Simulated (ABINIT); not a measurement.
# A GW chain in ABINIT: K2Se (Fm-3m), part 2 of 3

Aim: the G0W0 gap of K2Se (Fm-3m) on LDA, step by step.

ABINIT 10.8.3; LDA and many-body steps on it, plane waves. Known limits of the many-body steps: not at the basis limit; no spin-orbit coupling; coarse k mesh.

So far. Step 2 (Ground state): The gap is indirect, with the least direct gap 0.14 eV higher.

**3. Bands along the symmetry lines**

Level of this step: DFT, LDA, plane waves, norm-conserving pseudopotentials (ABINIT).

The cheap functional maps the bands first; the places of the edges decide which points the dearer methods must see.

The input, run.abi:

```
acell 3*1.0 Angstrom
rprim 
  0.000000000000 3.838000000000 3.838000000000
  3.838000000000 0.000000000000 3.838000000000
  3.838000000000 3.838000000000 0.000000000000
ntypat 2
znucl 19 34
natom 3
typat 1 1 2
xred 
  0.250000000000 0.250000000000 0.250000000000
  0.750000000000 0.750000000000 0.750000000000
  0.000000000000 0.000000000000 0.000000000000
pp_dirpath "pseudos"
pseudos "K.upf, Se.upf"
ecut 48
iscf -2
irdden 1
kptopt 0
nkpt 50
kpt 
  0.00000000 0.00000000 0.00000000
  0.06250000 0.00000000 0.06250000
  0.12500000 0.00000000 0.12500000
  0.18750000 0.00000000 0.18750000
  0.25000000 0.00000000 0.25000000
  0.31250000 0.00000000 0.31250000
  0.37500000 0.00000000 0.37500000
  0.43750000 0.00000000 0.43750000
  0.50000000 0.00000000 0.50000000
  0.51562500 0.03125000 0.51562500
  0.53125000 0.06250000 0.53125000
  0.54687500 0.09375000 0.54687500
  0.56250000 0.12500000 0.56250000
  0.57812500 0.15625000 0.57812500
  0.59375000 0.18750000 0.59375000
  0.60937500 0.21875000 0.60937500
  0.62500000 0.25000000 0.62500000
  0.37500000 0.37500000 0.75000000
  0.32812500 0.32812500 0.65625000
  0.28125000 0.28125000 0.56250000
  0.23437500 0.23437500 0.46875000
  0.18750000 0.18750000 0.37500000
  0.14062500 0.14062500 0.28125000
  0.09375000 0.09375000 0.18750000
  0.04687500 0.04687500 0.09375000
  0.00000000 0.00000000 0.00000000
  0.06250000 0.06250000 0.06250000
  0.12500000 0.12500000 0.12500000
  0.18750000 0.18750000 0.18750000
  0.25000000 0.25000000 0.25000000
  0.31250000 0.31250000 0.31250000
  0.37500000 0.37500000 0.37500000
  0.43750000 0.43750000 0.43750000
  0.50000000 0.50000000 0.50000000
  0.50000000 0.46875000 0.53125000
  0.50000000 0.43750000 0.56250000
  0.50000000 0.40625000 0.59375000
  0.50000000 0.37500000 0.62500000
  0.50000000 0.34375000 0.65625000
  0.50000000 0.31250000 0.68750000
  0.50000000 0.28125000 0.71875000
  0.50000000 0.25000000 0.75000000
  0.50000000 0.21875000 0.71875000
  0.50000000 0.18750000 0.68750000
  0.50000000 0.15625000 0.65625000
  0.50000000 0.12500000 0.62500000
  0.50000000 0.09375000 0.59375000
  0.50000000 0.06250000 0.56250000
  0.50000000 0.03125000 0.53125000
  0.50000000 0.00000000 0.50000000
istwfk *1
nband 28
nbdbuf 2
tolwfr 1e-08
nstep 40
prtwf 0
prtvol 0
indata_prefix "in"
outdata_prefix "out"
tmpdata_prefix "tmp"
```

Run with:

```console
$ OMP_NUM_THREADS=1 mpirun -n 4 abinit run.abi > log
```

Numbers of over 12 decimals in the logs are rounded to 6 here.

The log of the run:

```text
.Version 10.8.3 of ABINIT. v10.8.2 released Aug 2026.

 Symmetries : space group Fm -3 m (#225); Bravais cF (face-center cubic)
[... echo of the input left out ...]
== DATASET  1 ==================================================================
-   mpi_nproc: 4, omp_nthreads: 1 (-1 if OMP is not activated)

--- !DatasetInfo
iteration_state: {dtset: 1, }
dimensions: {natom: 3, nkpt: 50, mband: 28, nsppol: 1, nspinor: 1, nspden: 1, mpw: 12180, }
cutoff_energies: {ecut:  48.0, pawecutdg:  -1.0, }
electrons: {nelect:   4.20000000E+01, charge:   0.00000000E+00, occopt:   1.00000000E+00, tsmear:   1.00000000E-02, }

 Real(R)+Recip(G) space primitive vectors, cartesian coordinates (Bohr,Bohr^-1):
 R(1)=  0.0000000  7.2527689  7.2527689  G(1)= -0.0689392  0.0689392  0.0689392
 R(2)=  7.2527689  0.0000000  7.2527689  G(2)=  0.0689392 -0.0689392  0.0689392
 R(3)=  7.2527689  7.2527689  0.0000000  G(3)=  0.0689392  0.0689392 -0.0689392
 Unit cell volume ucvol=  7.6302982E+02 bohr^3
 Angles (23,13,12)=  6.00000000E+01  6.00000000E+01  6.00000000E+01 degrees

 getcut: wavevector=  0.0000  0.0000  0.0000  ngfft=  64  64  64
         ecut(hartree)=     48.000   => boxcut(ratio)=   2.00067

--- Pseudopotential description ------------------------------------------------
- K Generated using ONCVPSP code by D. R. Hamann
- 19.00000   9.00000  180309                  znucl, zion, pspdat
12 -1012 2 -1 2170                            pspcod,pspxc,lmax,lloc,mmax
     nproj     2     2     2
  pspatm : epsatm=    8.21740868
         --- l  ekb(1:nproj) -->
             0   10.940065    0.829722
             1    4.437415    0.568178
             2   -3.386874   -1.066382
 pspatm: atomic psp has been read  and splines computed

- Se Generated using ONCVPSP code by D. R. Hamann
- 34.00000  24.00000  180309                  znucl, zion, pspdat
12 -1012 2 -1 1198                            pspcod,pspxc,lmax,lloc,mmax
     nproj     2     2     2
  pspatm : epsatm=   25.89836092
         --- l  ekb(1:nproj) -->
[...]
pspatm: atomic psp has been read  and splines computed

--------------------------------------------------------------------------------

================================================================================
 prteigrs : about to open file out_EIG
 Non-SCF case, kpt    1 (  0.00000  0.00000  0.00000), residuals and eigenvalues=
  2.87E-09  2.23E-09  3.81E-09  9.80E-09  1.44E-09  3.86E-09  8.71E-09  1.93E-09
  8.25E-09  3.90E-09  5.81E-09  3.95E-09  2.84E-09  5.62E-09  2.73E-09  6.14E-09
  6.38E-09  2.30E-09  5.25E-09  4.36E-09  9.25E-09  4.73E-09  5.31E-09  7.90E-09
  5.42E-09  7.88E-09  1.12E-07  6.79E-09
 -7.4594E+00 -5.2557E+00 -5.2557E+00 -5.2557E+00 -1.6063E+00 -1.6063E+00
 -1.6063E+00 -1.6063E+00 -1.6063E+00 -1.0166E+00 -1.0144E+00 -4.2026E-01
 -4.2026E-01 -4.2026E-01 -4.1332E-01 -4.1332E-01 -4.1332E-01 -3.2229E-01
[...]
6.69E-09  9.98E-09  2.21E-07  8.68E-06
[...]
Non-SCF case, kpt    3 (  0.12500  0.00000  0.12500), residuals and eigenvalues=
[...]
Non-SCF case, kpt   49 (  0.50000  0.03125  0.53125), residuals and eigenvalues=
[...]
Non-SCF case, kpt   50 (  0.50000  0.00000  0.50000), residuals and eigenvalues=
[...]
-4.2203E-01 -4.2203E-01 -4.1224E-01 -4.1224E-01 -4.1135E-01 -3.1436E-01
  1.9386E-02  4.8975E-02  4.8975E-02  1.6608E-01  2.2316E-01  2.7701E-01
[...]
--- !ResultsGS
iteration_state: {dtset: 1, }
comment   : Summary of ground state results
lattice_vectors:
- [  0.0000000,   7.2527689,   7.2527689, ]
- [  7.2527689,   0.0000000,   7.2527689, ]
- [  7.2527689,   7.2527689,   0.0000000, ]
lattice_lengths: [  10.25696,   10.25696,   10.25696, ]
lattice_angles: [ 60.000,  60.000,  60.000, ] # degrees, (23, 13, 12)
lattice_volume:   7.6302982E+02
convergence: {deltae:  0.000E+00, res2:  0.000E+00, residm:  9.978E-09, diffor:  0.000E+00, }
etotal    :  -4.01443785E+02
entropy   :   0.00000000E+00
fermie    :   4.89749087E-02
cartesian_stress_tensor: null
pressure_GPa: null
xred      :
- [  2.5000E-01,   2.5000E-01,   2.5000E-01,  K]
- [  7.5000E-01,   7.5000E-01,   7.5000E-01,  K]
- [  0.0000E+00,   0.0000E+00,   0.0000E+00, Se]
cartesian_forces: null
force_length_stats: {min: null, max: null, mean: null, }

 Integrated electronic density in atomic spheres:
 ------------------------------------------------
 Atom  Sphere_radius  Integrated_density
[...]
================================================================================

 ----iterations are completed or convergence reached----

 Mean square residual over all n,k,spin=   53.934E-10; max=  99.779E-10
 reduced coordinates (array xred) for    3 atoms
[...]
0.750000000000      0.750000000000      0.750000000000
       0.000000000000      0.000000000000      0.000000000000

 cartesian coordinates (angstrom) at end:
[...]
length scales=  1.889726125908  1.889726125908  1.889726125908 bohr
              =  1.000000000000  1.000000000000  1.000000000000 angstroms
 prteigrs : about to open file out_EIG
 Eigenvalues (hartree) for nkpt=  50  k points:
 kpt#   1, nband= 28, wtk=  1.00000, kpt=  0.0000  0.0000  0.0000 (reduced coord)
[...]
kpt#   2, nband= 28, wtk=  1.00000, kpt=  0.0625  0.0000  0.0625 (reduced coord)
[...]
kpt#   3, nband= 28, wtk=  1.00000, kpt=  0.1250  0.0000  0.1250 (reduced coord)
[...]
kpt#  49, nband= 28, wtk=  1.00000, kpt=  0.5000  0.0313  0.5313 (reduced coord)
[...]
0.28073    0.30472    0.30704    0.30960
 kpt#  50, nband= 28, wtk=  1.00000, kpt=  0.5000  0.0000  0.5000 (reduced coord)
[...]
-1.60626   -1.01580   -1.01508   -0.42672   -0.42203   -0.42203   -0.41224   -0.41224
  -0.41135   -0.31436    0.01939    0.04897    0.04897    0.16608    0.22316    0.27701
   0.28149    0.30699    0.30699    0.30871

== END DATASET(S) ==============================================================
================================================================================

 -outvars: echo values of variables after computation  --------
            nband          28
             nkpt          50
          spgroup         225
 [... the other variables as echoed above ...]

 Calculation completed.
```

It took 2 min on 4 MPI ranks of Arm Neoverse V1, shared host; peak memory 0.6 GiB.

Numbers from this step:

| Property | Result |
| --- | --- |
| gap | 1.896 eV |
| k of the valence top | 0.5, 0, 0.5 |
| k of the conduction bottom | 0, 0, 0 |
| least direct gap | 2.037 eV |

The gap is 1.896 eV, as in the run before at this level.

The electronic bands at the labelled points (eV, zero at the top of the highest filled band):

```tsv
point	band 18	band 19	band 20	band 21	band 22	band 23	band 24	band 25
Γ	-10.10	-0.14	-0.14	-0.14	1.90	5.16	5.16	7.16
X	-9.89	-0.80	0.00	0.00	3.19	4.74	6.21	6.33
U	-9.89	-0.60	-0.24	0.00	3.44	4.94	5.93	6.21
jump to K	-9.89	-0.60	-0.24	0.00	3.44	4.94	5.93	6.21
Γ	-10.10	-0.14	-0.14	-0.14	1.90	5.16	5.16	7.16
L	-9.93	-0.70	-0.03	-0.03	4.27	4.51	5.37	5.37
W	-9.89	-0.42	-0.42	-0.02	3.43	5.34	5.34	6.14
X	-9.89	-0.80	0.00	0.00	3.19	4.74	6.21	6.33
```

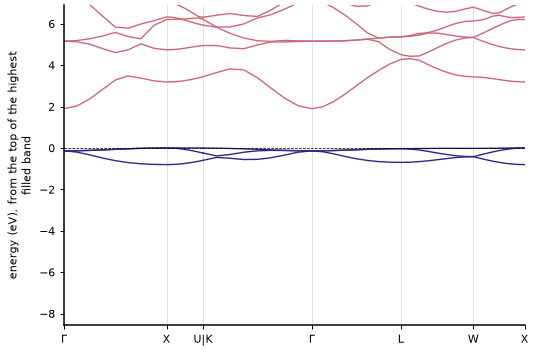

Electronic bands along the path; lines of filled and empty bands in two colours.

**4. Empty states on the mesh, 2×2×2 mesh, 103 bands**

The sums over transitions need many empty states on a uniform mesh; this step solves for them.

The input, run.abi:

```
acell 3*1.0 Angstrom
rprim 
  0.000000000000 3.838000000000 3.838000000000
  3.838000000000 0.000000000000 3.838000000000
  3.838000000000 3.838000000000 0.000000000000
ntypat 2
znucl 19 34
natom 3
typat 1 1 2
xred 
  0.250000000000 0.250000000000 0.250000000000
  0.750000000000 0.750000000000 0.750000000000
  0.000000000000 0.000000000000 0.000000000000
pp_dirpath "pseudos"
pseudos "K.upf, Se.upf"
ecut 48
ngkpt 2 2 2
nshiftk 1
shiftk 0 0 0
kptopt 1
chksymbreak 0
iscf -2
irdden 1
istwfk *1
nband 103
nbdbuf 8
tolwfr 1e-09
nstep 60
prtvol 0
indata_prefix "in"
outdata_prefix "out"
tmpdata_prefix "tmp"
```

Run with:

```console
$ OMP_NUM_THREADS=1 mpirun -n 3 abinit run.abi > log
```

The log of the run:

```text
.Version 10.8.3 of ABINIT. v10.8.2 released Aug 2026.

 Symmetries : space group Fm -3 m (#225); Bravais cF (face-center cubic)
[... echo of the input left out ...]
== DATASET  1 ==================================================================
-   mpi_nproc: 3, omp_nthreads: 1 (-1 if OMP is not activated)

--- !DatasetInfo
iteration_state: {dtset: 1, }
dimensions: {natom: 3, nkpt: 3, mband: 103, nsppol: 1, nspinor: 1, nspden: 1, mpw: 12150, }
cutoff_energies: {ecut:  48.0, pawecutdg:  -1.0, }
electrons: {nelect:   4.20000000E+01, charge:   0.00000000E+00, occopt:   1.00000000E+00, tsmear:   1.00000000E-02, }

 Real(R)+Recip(G) space primitive vectors, cartesian coordinates (Bohr,Bohr^-1):
 R(1)=  0.0000000  7.2527689  7.2527689  G(1)= -0.0689392  0.0689392  0.0689392
 R(2)=  7.2527689  0.0000000  7.2527689  G(2)=  0.0689392 -0.0689392  0.0689392
 R(3)=  7.2527689  7.2527689  0.0000000  G(3)=  0.0689392  0.0689392 -0.0689392
 Unit cell volume ucvol=  7.6302982E+02 bohr^3
 Angles (23,13,12)=  6.00000000E+01  6.00000000E+01  6.00000000E+01 degrees

 getcut: wavevector=  0.0000  0.0000  0.0000  ngfft=  64  64  64
         ecut(hartree)=     48.000   => boxcut(ratio)=   2.00067

--- Pseudopotential description ------------------------------------------------
- K Generated using ONCVPSP code by D. R. Hamann
- 19.00000   9.00000  180309                  znucl, zion, pspdat
12 -1012 2 -1 2170                            pspcod,pspxc,lmax,lloc,mmax
     nproj     2     2     2
  pspatm : epsatm=    8.21740868
         --- l  ekb(1:nproj) -->
             0   10.940065    0.829722
             1    4.437415    0.568178
             2   -3.386874   -1.066382
 pspatm: atomic psp has been read  and splines computed

- Se Generated using ONCVPSP code by D. R. Hamann
- 34.00000  24.00000  180309                  znucl, zion, pspdat
12 -1012 2 -1 1198                            pspcod,pspxc,lmax,lloc,mmax
     nproj     2     2     2
  pspatm : epsatm=   25.89836092
         --- l  ekb(1:nproj) -->
[...]
pspatm: atomic psp has been read  and splines computed

--------------------------------------------------------------------------------

================================================================================
 prteigrs : about to open file out_EIG
 Non-SCF case, kpt    1 (  0.00000  0.00000  0.00000), residuals and eigenvalues=
  9.10E-10  5.79E-10  6.03E-10  1.51E-10  4.27E-10  6.65E-10  9.39E-10  2.55E-10
  7.11E-10  1.12E-10  6.13E-10  5.64E-10  6.63E-10  9.44E-10  4.04E-10  5.34E-10
  9.63E-10  7.49E-10  1.91E-10  3.85E-10  9.73E-10  4.72E-10  1.59E-10  6.88E-10
[...]
1.88E-06  2.68E-10  4.71E-10  6.63E-06  7.64E-10  5.41E-07  3.39E-06
 -7.4594E+00 -5.2557E+00 -5.2557E+00 -5.2557E+00 -1.6063E+00 -1.6063E+00
 -1.6063E+00 -1.6063E+00 -1.6063E+00 -1.0166E+00 -1.0144E+00 -4.2026E-01
 -4.2026E-01 -4.2026E-01 -4.1332E-01 -4.1332E-01 -4.1332E-01 -3.2229E-01
[...]
1.4418E+00  1.5485E+00  1.5485E+00  1.5485E+00  1.5747E+00  1.5747E+00
  1.5747E+00  1.5851E+00  1.5851E+00  1.5851E+00  1.6021E+00  1.6021E+00
  1.6033E+00
 prteigrs : prtvol=0 or 1, do not print more k-points.

--- !ResultsGS
iteration_state: {dtset: 1, }
comment   : Summary of ground state results
lattice_vectors:
- [  0.0000000,   7.2527689,   7.2527689, ]
- [  7.2527689,   0.0000000,   7.2527689, ]
- [  7.2527689,   7.2527689,   0.0000000, ]
lattice_lengths: [  10.25696,   10.25696,   10.25696, ]
lattice_angles: [ 60.000,  60.000,  60.000, ] # degrees, (23, 13, 12)
lattice_volume:   7.6302982E+02
convergence: {deltae:  0.000E+00, res2:  0.000E+00, residm:  9.988E-10, diffor:  0.000E+00, }
etotal    :  -4.01443785E+02
entropy   :   0.00000000E+00
fermie    :   4.89749087E-02
cartesian_stress_tensor: null
pressure_GPa: null
xred      :
- [  2.5000E-01,   2.5000E-01,   2.5000E-01,  K]
- [  7.5000E-01,   7.5000E-01,   7.5000E-01,  K]
- [  0.0000E+00,   0.0000E+00,   0.0000E+00, Se]
cartesian_forces: null
force_length_stats: {min: null, max: null, mean: null, }

 Integrated electronic density in atomic spheres:
 ------------------------------------------------
 Atom  Sphere_radius  Integrated_density
[...]
================================================================================

 ----iterations are completed or convergence reached----

 Mean square residual over all n,k,spin=   43.349E-11; max=  99.878E-11
 reduced coordinates (array xred) for    3 atoms
[...]
0.750000000000      0.750000000000      0.750000000000
       0.000000000000      0.000000000000      0.000000000000

 cartesian coordinates (angstrom) at end:
    1      1.919000     1.919000     1.919000
    2      5.757000     5.757000     5.757000
    3      0.000000     0.000000     0.000000
 length scales=  1.889726125908  1.889726125908  1.889726125908 bohr
              =  1.000000000000  1.000000000000  1.000000000000 angstroms
 prteigrs : about to open file out_EIG
 Eigenvalues (hartree) for nkpt=   3  k points:
 kpt#   1, nband=103, wtk=  0.12500, kpt=  0.0000  0.0000  0.0000 (reduced coord)
[...]
1.26891    1.26891    1.28478    1.28478    1.32245    1.43660    1.44050    1.44050
   1.44182    1.44182    1.44182    1.54848    1.54848    1.54848    1.57473    1.57473
   1.57473    1.58510    1.58510    1.58513    1.60212    1.60213    1.60329
 prteigrs : prtvol=0 or 1, do not print more k-points.

== END DATASET(S) ==============================================================
================================================================================

 -outvars: echo values of variables after computation  --------
            nband         103
             nkpt           3
          spgroup         225
 [... the other variables as echoed above ...]

 Calculation completed.
```

Elapsed: 46 s, on 3 MPI ranks; peak memory 0.36 GiB.

This step gave:

* gap: 1.896 eV
* k of the valence top: 0.5, 0.5, 0
* k of the conduction bottom: 0, 0, 0
* least direct gap: 2.037 eV
* k points computed: 3
* lowest point of the top converged band, above the valence top: 37.98 eV

On this mesh the gap is 1.896 eV.

**5. Screening, 2×2×2 mesh, 95 bands, screening to 106.1 eV**

The RPA dielectric matrix is built and inverted for each q.

This step: RPA screening on LDA, plane waves, norm-conserving pseudopotentials.

run.abi, as its differences from that of step 4:

```diff
@@ -21,10 +21,11 @@
 chksymbreak 0
-iscf -2
-irdden 1
 istwfk *1
-nband 103
-nbdbuf 8
-tolwfr 1e-09
-nstep 60
-prtvol 0
+occopt 1
+irdwfk 1
+optdriver 3
+nband 95
+ecuteps 3.9
+inclvkb 2
+awtr 1
+symchi 1
 indata_prefix "in"
```

Run with:

```console
$ OMP_NUM_THREADS=1 mpirun -n 4 abinit run.abi > log
```

The log of the run:

```text
.Version 10.8.3 of ABINIT. v10.8.2 released Aug 2026.

 Symmetries : space group Fm -3 m (#225); Bravais cF (face-center cubic)
[... echo of the input left out ...]
== DATASET  1 ==================================================================
-   mpi_nproc: 4, omp_nthreads: 1 (-1 if OMP is not activated)

--- !DatasetInfo
iteration_state: {dtset: 1, }
dimensions: {natom: 3, nkpt: 3, mband: 95, nsppol: 1, nspinor: 1, nspden: 1, mpw: 12150, }
cutoff_energies: {ecut:  48.0, pawecutdg:  -1.0, }
electrons: {nelect:   4.20000000E+01, charge:   0.00000000E+00, occopt:   1.00000000E+00, tsmear:   1.00000000E-02, }

 SCREENING: Calculation of the susceptibility and dielectric matrices

 Based on a program developped by R.W. Godby, V. Olevano, G. Onida, and L. Reining.
 Incorporated in ABINIT by V. Olevano, G.-M. Rignanese, and M. Torrent.
.Using double precision arithmetic ; gwpc =  8

[... cell and pseudopotentials left out ...]
--------------------------------------------------------------------------------

 ==== K-mesh for the wavefunctions ====
 Number of points in the irreducible wedge :     3
[... list of points left out ...]
 Together with 48 symmetry operations and time-reversal symmetry
 yields     8 points in the full Brillouin Zone.

 ==== Q-mesh for the screening function ====
 Number of points in the irreducible wedge :     3
[... list of points left out ...]
 Together with 48 symmetry operations and time-reversal symmetry
 yields     8 points in the full Brillouin Zone.

 setmesh: FFT mesh size selected  =    45x   45x   45
          total number of points  =        91125

 vcoul_init : cutoff-mode = AUXILIARY_FUNCTION
 q-points for optical limit:   1
     1)      0.000010    0.000020    0.000030

- screening: taking advantage of time-reversal symmetry
- Maximum band index for partially occupied states nbvw = 21
- Remaining bands to be divided among processors   nbcw = 74
- Number of bands treated by each node ~18

 Number of electrons calculated from density =   42.0000; Expected =   42.0000
 average of density, n =  0.055044
 r_s =    1.6308
 omega_plasma =   22.6313 [eV]

 calculating chi0 at frequencies [eV] :
  1    0.000000E+00    0.000000E+00
  2    0.000000E+00    2.263130E+01

--------------------------------------------------------------------------------
  q-point number  1        q = ( 0.000000, 0.000000, 0.000000) [r.l.u.]
--------------------------------------------------------------------------------
[... chi0 elements left out ...]
 For q-point:  0.000010 0.000020 0.000030
  dielectric constant =   4.5333
  dielectric constant without local fields =   5.5602

  Average fulfillment of the sum rule on Im[epsilon] for q-point    1 :     37.36  [%]
[... wings left out ...]
  q-point number  2        q = ( 0.500000, 0.000000, 0.000000) [r.l.u.]
--------------------------------------------------------------------------------
[... chi0 elements left out ...]
  Average fulfillment of the sum rule on Im[epsilon] for q-point    2 :     41.45  [%]

 [... 1 further q-points ...]
```

The job ended after 18 s (4 MPI ranks; peak memory 1.3 GiB; 70 s of CPU time).

Numbers from this step:

| Item | Value |
| --- | --- |
| ε∞ with local fields, on this mesh, along the program's q direction | 4.533 |
| the same without local fields | 5.560 |
| plasma frequency | 22.63 eV |
| plane waves in the screening matrix | 283 |

Local fields lower ε∞ by 18 %. On a Γ-centred mesh this coarse the value itself is usually too large, while a short band sum pulls it down.

(Part 2 of 3 ends here.)

[Paths, hosts, dates, memory and timing lines, banners, echoed tables and standing remarks are left out of the program output.]

[Logs are printed without paths, hosts, clocks, repeated set-up lines and the standing remarks that a program may print on its own settings, such as how far it seeks lower states.]

[Runs of the session that timed out or met a known fault of the program may be left out.]

[Hosts, paths, dates, database ids (printed as entryN), source tags and the programs' standing remarks are cut or masked in the printed files.]

[G0W0 gaps are taken among the corrected bands and points alone; a level outside them can change the order at an edge.]

[Where the unnamed code stands beside ABINIT at settings called matched, ABINIT's density can come from a denser mesh and the files from another edition; pairs whose starting gaps differed by over 0.03 eV were left out, so agreement reads better than it is.]
